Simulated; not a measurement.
# Vibrational spectrum of crystalline EuZn₂Sb₂

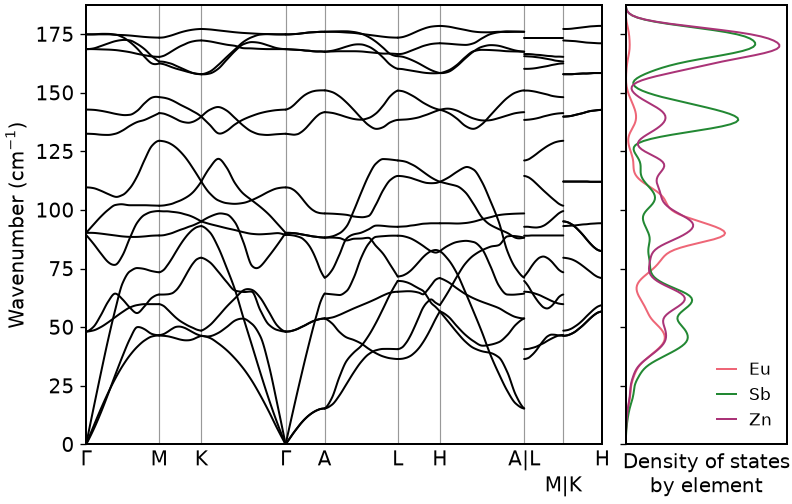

EuZn₂Sb₂ (space group P3̄m1, No. 164), a = 4.479 Å and c = 7.244 Å. Frequencies computed with PBEsol by density-functional perturbation theory on 3 × 3 × 2 wavevectors (a plane-wave cutoff of 420 eV and 9 × 9 × 6 k-points), at the computed lattice constants. The density of states is smoothed a little.

15 branches are drawn, three for each of the five atoms of the primitive cell. The top of the dispersion is 178 cm⁻¹, reached at H. The zero-point energy comes to 20 meV per atom.

The run is spin-polarised and ferromagnetic; other magnetic orders weren't compared here.

Cost of the run (DFPT phonons, PBEsol, spin-polarised, EuZn2Sb2, 5 atoms, k-mesh 9×9×6, cutoff 420 eV, q-mesh 3×3×2): 23 s of wall time on 1 × NVIDIA GB200 (shared by up to 2 runs) with 16 threads of Arm Neoverse V2, shared host.
